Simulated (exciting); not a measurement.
**SnS2 (Berndtite-2T): the Sn L₃ edge from the Bethe–Salpeter equation**

How far do the exchange and direct terms reshape the Sn L₃ edge of SnS2 (Berndtite-2T)?

Program: exciting sodium. Level of theory: X-ray absorption, core-level Bethe-Salpeter equation, exchange and statically screened direct term, Tamm-Dancoff, all-electron LAPW+lo PBEsol. Results are calculated unless marked as measured.

The database entry behind the starting cell differs from later determinations by our own check (c about 0.5 % short), so it need not match the best structure at ambient conditions.

### Step 1. Set-up

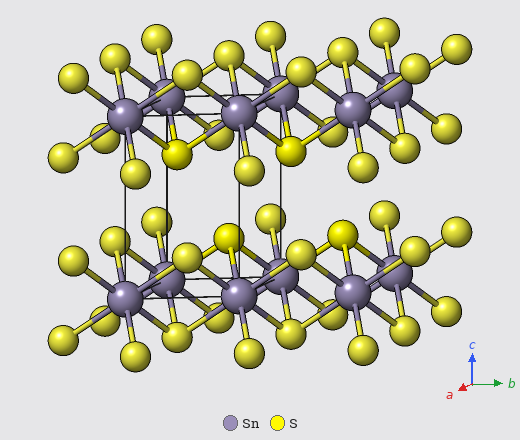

Start, viewed slightly off an axis; tin purple, sulfur yellow. 1×2×1 cells are drawn. Some periodic images of atoms are drawn too.

Structure file:

```xyz
3
Lattice="3.6390 0.0000 0.0000 -1.8195 3.1515 0.0000 0.0000 0.0000 5.8680" Properties=species:S:1:pos:R:3 pbc="T T T"
Sn    0.0000    0.0000    0.0000
S     1.8195    1.0505    4.4010
S     0.0000    2.1010    1.4670
```

Differences between curves are given as r.m.s. difference over r.m.s. height.

### Step 2. Ground state

The species files are the program's own, with muffin-tin radii set in the input.

The input, input.xml:

```
<input>
  <title>SnS2</title>
  <structure speciespath="." autormt="false" epslat="1.0e-5">
    <crystal>
      <basevect>6.8767133663 0.0000000000 0.0000000000</basevect>
      <basevect>-3.4383566831 5.9554084698 0.0000000000</basevect>
      <basevect>0.0000000000 0.0000000000 11.0889128973</basevect>
    </crystal>
    <species speciesfile="Sn.xml" rmt="2.300">
      <atom coord="0.0000000000 0.0000000000 0.0000000000"/>
    </species>
    <species speciesfile="S.xml" rmt="2.300">
      <atom coord="0.6666666667 0.3333333333 0.7500000000"/>
      <atom coord="0.3333333333 0.6666666667 0.2500000000"/>
    </species>
  </structure>
  <groundstate do="fromscratch" xctype="GGA_PBE_SOL" ngridk="5 5 2" rgkmax="7" gmaxvr="14" nempty="8" swidth="0.001" maxscl="100" epsengy="1e-5"/>
</input>
```

On the command line:

```console
$ OMP_NUM_THREADS=1 mpirun -n 2 exciting
```

Numbers of over 12 decimals in the logs are rounded to 6 here.

What it wrote:

```text
EXCITING SODIUM started
********************************************************************************
* Ground-state run starting from atomic densities                              *
********************************************************************************
+ Starting initialization                                                      +
[... lattice and species ...]
 Spin treatment                             :    spin-unpolarised
 Number of Bravais lattice symmetries       :      24
[...]
+ Self-consistent loop stopped                                                 +
 STATE.OUT is written
********************************************************************************
* Groundstate module stopped                                                   *
********************************************************************************
 Total time spent (seconds)                 :        20.55
- CAUTION! Warnings have been written in file WARNING.OUT !                    -
| EXCITING SODIUM stopped                                                      =
[key lines of the parts left out:]
Total energy                               :     -6973.51808370
Fermi energy                               :         0.16502083
```

The job ended after 22 s (2 MPI ranks of Arm Neoverse V2, shared host).

The warnings file holds hints only, no warning.

The mesh shows a gap of 1.57 eV. Core levels (Dirac, from the valence top):

```csv
atom,level,energy (eV)
Sn,2s1/2,-4369.1
Sn,2p1/2,-4081.4
Sn,2p3/2,-3850.9
Sn,3s1/2,-838.9
Sn,3p1/2,-722.0
Sn,3p3/2,-679.9
Sn,3d3/2,-473.1
Sn,3d5/2,-464.4
Sn,4s1/2,-128.7
```

### Step 3. A richer basis for the empty states

Each species file gets more local orbitals, built from u and its energy derivative at 0.15 Ha and u at 0.9 Ha.

input.xml is that of step 2.

The input, SPECIES.xml, added lines:

```
<lo l="L">  <!-- L = 0, 1, 2 -->
  <wf matchingOrder="0" trialEnergy="0.1500" searchE="false"/>
  <wf matchingOrder="1" trialEnergy="0.1500" searchE="false"/>
  <wf matchingOrder="0" trialEnergy="0.9000" searchE="false"/>
</lo>
```

On the command line:

```console
$ OMP_NUM_THREADS=1 mpirun -n 2 exciting
```

What it wrote:

```text
EXCITING SODIUM started
********************************************************************************
* Ground-state run starting from atomic densities                              *
********************************************************************************
+ Starting initialization                                                      +
[... lattice and species ...]
 Spin treatment                             :    spin-unpolarised
 Number of Bravais lattice symmetries       :      24
[...]
+ Self-consistent loop stopped                                                 +
 STATE.OUT is written
********************************************************************************
* Groundstate module stopped                                                   *
********************************************************************************
 Total time spent (seconds)                 :        17.59
- CAUTION! Warnings have been written in file WARNING.OUT !                    -
| EXCITING SODIUM stopped                                                      =
[key lines of the parts left out:]
Total energy                               :     -6973.51897807
Fermi energy                               :         0.16555096
```

It took 20 s on 2 MPI ranks.

Against the first ground state the total energy moves by -8 meV an atom and the gap by 0.00 eV.

### Step 4. Screening, kernels and BSE for Sn atom 1

The absorber has 6 S at 2.56 Å (octahedral, site symmetry -3m).

input.xml, as its differences from that of step 3:

```diff
@@ -16,3 +16,19 @@
   </structure>
-  <groundstate do="fromscratch" xctype="GGA_PBE_SOL" ngridk="5 5 2" rgkmax="7" gmaxvr="14" nempty="8" swidth="0.001" maxscl="100" epsengy="1e-5"/>
+  <groundstate do="skip" xctype="GGA_PBE_SOL" ngridk="5 5 2" rgkmax="7" gmaxvr="14" nempty="8" swidth="0.001" maxscl="100" epsengy="1e-5"/>
+  <xs xstype="BSE" ngridk="5 5 2" ngridq="5 5 2" vkloff="0.097 0.273 0.493" rgkmax="7" nempty="29" gqmax="3" lmaxapwwf="5" lmaxemat="3" broad="0.05071" tevout="true">
+    <energywindow intv="141.134 142.751" points="439"/>
+    <screening screentype="full" nempty="50"/>
+    <BSE xas="true" xasspecies="1" xasatom="1" xasedge="L3" bsetype="singlet" nstlxas="1 25"/>
+    <qpointset>
+      <qpoint>0 0 0</qpoint>
+    </qpointset>
+    <plan>
+      <doonly task="xsgeneigvec"/>
+      <doonly task="writepmatxs"/>
+      <doonly task="scrgeneigvec"/>
+      <doonly task="scrwritepmat"/>
+      <doonly task="screen"/>
+      <doonly task="scrcoulint"/>
+    </plan>
+  </xs>
 </input>
```

The input, input.xml for the exchange start (cutoff and plan only):

```
  gqmax="2"
  <plan>
    <doonly task="exccoulint"/>
  </plan>
```

The input, input.xml for the last start (plan only):

```
  <plan>
    <doonly task="bse"/>
  </plan>
```

On the command line:

```console
$ OMP_NUM_THREADS=1 mpirun -n 2 exciting
$ OMP_NUM_THREADS=1 mpirun -n 2 exciting
$ OMP_NUM_THREADS=2 exciting
```

What it wrote:

```text
| EXCITING SODIUM started for task xsgeneigvec ( 301)                          =
One-shot GS runs for BSE calculations
One-shot GS runs for k+qmt/2 grids
Info(xsgeneigvec): Generating eigenvectors for Q-point      1
Info(xsgeneigvec): Generation of eigenvectors finished
| EXCITING SODIUM started for task writepmatxs ( 320)                          =
Info(writepmatxs): Momentum matrix elements finished
| EXCITING SODIUM started for task scrgeneigvec ( 401)                         =
One-shot GS runs for BSE calculations
One-shot GS runs for k+qmt/2 grids
[...]
Info(setup_bse_block): Setting up RR part of hamiltonian
Info(setup_bse_block): Singlet spin state
Info(bse): Diagonalizing RR Hamiltonian (TDA)
Info(bse): Invoking Lapack routine ZHEEVR
      5000 eigen solutions found in the interval:
         i1=       1 i2=    5000
Info(bse): Writing excition energies and oscillator strengths to text file.
Info(makespectrum_dist): Making spectrum using formula for coupling with time reversed AR basis.
Info(makespectrum_dist): Using formalism for vanishing momentum transfer.
Info(writederived): Writing quantities derived from the macroscopic dielectric function.
Info(bselauncher): Spectrum finished for iqmt=  1
Info(bselauncher): All done for BSE type singlet
```

Run time: 15 min. Hardware: 2 MPI ranks.

Wall time by task: xsgeneigvec 4.3 s, writepmatxs 7.8 s, scrgeneigvec 3 s, scrwritepmat 2.2 s, screen 83 s, scrcoulint 3.4 min, exccoulint 7.9 min, bse 88 s.

The Sn L₃ spectrum of Sn atom 1 (energy from the Kohn–Sham onset, core level to the lowest empty state found on the meshes used, 3852.25 eV; the shifted mesh sets it, since it comes nearer the band minimum than the ground-state mesh; Im ε scaled to the maximum of the singlet run; cut below the end of the band set):

```csv
E (eV),isotropic,ε ⊥ c,ε ∥ c
-8.0,0.03,0.03,0.03
-7.0,0.04,0.04,0.03
-6.0,0.04,0.04,0.04
-5.0,0.05,0.05,0.05
-4.0,0.07,0.07,0.07
-3.0,0.10,0.10,0.10
-2.0,0.16,0.17,0.16
-1.0,0.25,0.26,0.23
0.0,0.26,0.27,0.24
1.0,0.25,0.26,0.25
2.0,0.29,0.29,0.29
3.0,0.42,0.42,0.41
4.0,0.63,0.63,0.62
5.0,0.73,0.73,0.73
6.0,0.72,0.72,0.74
7.0,0.76,0.77,0.76
8.0,0.80,0.80,0.79
9.0,0.79,0.78,0.80
10.0,0.76,0.74,0.79
11.0,0.76,0.75,0.79
12.0,0.81,0.81,0.81
13.0,0.84,0.86,0.82
14.0,0.86,0.87,0.85
15.0,0.93,0.93,0.93
16.0,1.00,0.99,1.00
17.0,0.97,0.98,0.96
18.0,0.90,0.92,0.86
19.0,0.81,0.83,0.78
```

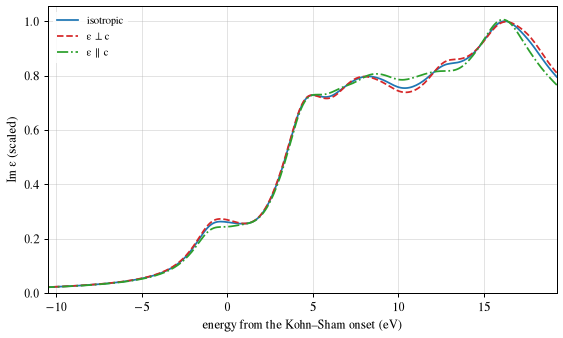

The Sn L₃ edge of Sn atom 1.

Maxima (height): 8.2 eV (0.80) and 16.3 eV (1.00).

The Hamiltonian has 5000 rows. The lowest groups of eigenvalues and the brightest ones, on the scale above. Core spinors bring spin-forbidden partners, so dark means forbidden by spin or by symmetry, and the shifted mesh splits states that symmetry would keep together:

```csv
energy (eV),states within 10 meV,relative strength
-0.995,4,1.00
-0.308,4,0.10
-0.188,4,0.061
-0.164,4,0.047
-0.046,4,0.029
-0.020,4,0.023
4.252,4,0.22
4.460,8,0.48
6.641,4,0.23
6.745,4,0.21
7.360,8,0.23
16.004,8,0.25
```

### Step 5. Independent particles

input.xml, as its differences from that of step 4:

```diff
@@ -20,3 +20,3 @@
     <screening screentype="full" nempty="50"/>
-    <BSE xas="true" xasspecies="1" xasatom="1" xasedge="L3" bsetype="singlet" nstlxas="1 25"/>
+    <BSE xas="true" xasspecies="1" xasatom="1" xasedge="L3" bsetype="IP" nstlxas="1 25"/>
     <qpointset>
@@ -25,8 +25,3 @@
     <plan>
-      <doonly task="xsgeneigvec"/>
-      <doonly task="writepmatxs"/>
-      <doonly task="scrgeneigvec"/>
-      <doonly task="scrwritepmat"/>
-      <doonly task="screen"/>
-      <doonly task="scrcoulint"/>
+      <doonly task="bse"/>
     </plan>
```

On the command line:

```console
$ OMP_NUM_THREADS=2 exciting
```

What it wrote:

```text
| EXCITING SODIUM started for task bse ( 445)                                  =
Info(bselauncher): Init time:    0.772091
Info(bselauncher): Setting up and diagonalizing BSE Hamiltonian.
Info(bselauncher): Using momentum transfer vectors from list :   1 to  1
Info(bselauncher): Distributing qmt-points over   1 processes.
Info(bselauncher): BSE type: IP
Info(bselauncher): Momentum transfer list index: iqmt=  1
Info(bselauncher): Momentum transfer: vqmtl=   0.000   0.000   0.000
Info(bse): Inspecting occupations...
Info(setranges_modxs): Number of non-reduced k-points:       50
[...]
highest unoccupied state:  41
  Opening gap with a scissor of:      0.000/H      0.000/eV
Info(select_transitions): Number of participating transitions:    5000
Info(bse): Selecting transitions...
Info(bse):bsegap (eV):  3852.252044
Info(bse): IP requested, nothing much to do
Info(bse): Writing excition energies and oscillator strengths to text file.
Info(makespectrum_dist): Making spectrum using formula for coupling with time reversed AR basis.
Info(makespectrum_dist): Using formalism for vanishing momentum transfer.
Info(writederived): Writing quantities derived from the macroscopic dielectric function.
Info(bselauncher): Spectrum finished for iqmt=  1
Info(bselauncher): All done for BSE type IP
```

Wall time 1.5 s (2 threads).

Maxima (height): 1.2 eV (0.24), 9.4 eV (0.70) and 18.0 eV (1.08). The spectrum differs from the singlet run by 19 % r.m.s. Moving the earlier curve by +1.8 eV leaves 9 %. The highest maximum lies at 18.0 eV (1.08), against 16.3 eV (1.00).

### Step 6. Exchange alone

input.xml, as its differences from that of step 5:

```diff
@@ -20,3 +20,3 @@
     <screening screentype="full" nempty="50"/>
-    <BSE xas="true" xasspecies="1" xasatom="1" xasedge="L3" bsetype="IP" nstlxas="1 25"/>
+    <BSE xas="true" xasspecies="1" xasatom="1" xasedge="L3" bsetype="RPA" nstlxas="1 25"/>
     <qpointset>
```

On the command line:

```console
$ OMP_NUM_THREADS=2 exciting
```

What it wrote:

```text
| EXCITING SODIUM started for task bse ( 445)                                  =
Info(bselauncher): Init time:    0.772624
Info(bselauncher): Setting up and diagonalizing BSE Hamiltonian.
Info(bselauncher): Using momentum transfer vectors from list :   1 to  1
Info(bselauncher): Distributing qmt-points over   1 processes.
Info(bselauncher): BSE type: RPA
Info(bselauncher): Momentum transfer list index: iqmt=  1
Info(bselauncher): Momentum transfer: vqmtl=   0.000   0.000   0.000
Info(bse): Inspecting occupations...
Info(setranges_modxs): Number of non-reduced k-points:       50
[...]
Info(setup_bse_block): Setting up RR part of hamiltonian
Info(setup_bse_block): Using RPA approximation
Info(bse): Diagonalizing RR Hamiltonian (TDA)
Info(bse): Invoking Lapack routine ZHEEVR
      5000 eigen solutions found in the interval:
         i1=       1 i2=    5000
Info(bse): Writing excition energies and oscillator strengths to text file.
Info(makespectrum_dist): Making spectrum using formula for coupling with time reversed AR basis.
Info(makespectrum_dist): Using formalism for vanishing momentum transfer.
Info(writederived): Writing quantities derived from the macroscopic dielectric function.
Info(bselauncher): Spectrum finished for iqmt=  1
Info(bselauncher): All done for BSE type RPA
```

The job ended after 90 s (2 threads).

Maxima (height): 1.2 eV (0.24), 9.4 eV (0.70) and 18.0 eV (1.08). The spectrum is that of the independent-particle run within 1 %.

### Step 7. Direct term alone

input.xml, as its differences from that of step 6:

```diff
@@ -20,3 +20,3 @@
     <screening screentype="full" nempty="50"/>
-    <BSE xas="true" xasspecies="1" xasatom="1" xasedge="L3" bsetype="RPA" nstlxas="1 25"/>
+    <BSE xas="true" xasspecies="1" xasatom="1" xasedge="L3" bsetype="triplet" nstlxas="1 25"/>
     <qpointset>
```

On the command line:

```console
$ OMP_NUM_THREADS=2 exciting
```

What it wrote:

```text
| EXCITING SODIUM started for task bse ( 445)                                  =
Info(bselauncher): Init time:    0.774452
Info(bselauncher): Setting up and diagonalizing BSE Hamiltonian.
Info(bselauncher): Using momentum transfer vectors from list :   1 to  1
Info(bselauncher): Distributing qmt-points over   1 processes.
Info(bselauncher): BSE type: triplet
Info(bselauncher): Momentum transfer list index: iqmt=  1
Info(bselauncher): Momentum transfer: vqmtl=   0.000   0.000   0.000
Info(bse): Inspecting occupations...
[...]
Info(setup_bse_block): Setting up RR part of hamiltonian
Info(setup_bse_block): Triplet spin state
Info(bse): Diagonalizing RR Hamiltonian (TDA)
Info(bse): Invoking Lapack routine ZHEEVR
      5000 eigen solutions found in the interval:
         i1=       1 i2=    5000
Info(bse): Writing excition energies and oscillator strengths to text file.
Info(makespectrum_dist): Making spectrum using formula for coupling with time reversed AR basis.
Info(makespectrum_dist): Using formalism for vanishing momentum transfer.
Info(writederived): Writing quantities derived from the macroscopic dielectric function.
Info(bselauncher): Spectrum finished for iqmt=  1
Info(bselauncher): All done for BSE type triplet
```

Run time: 87 s. Hardware: 2 threads.

Maxima (height): 8.2 eV (0.80) and 16.3 eV (1.00). The spectrum is that of the singlet run within 1 %.

[end of part 1 of 2]

[Banner, clock and machine lines of the logs are left out without a mark of their own.]

[Logs are printed without paths, hosts, clocks, repeated set-up lines and the standing remarks that a program may print on its own settings, such as how far it seeks lower states.]

[Hosts, paths, dates, database ids (printed as entryN), source tags and the programs' standing remarks are cut or masked in the printed files.]
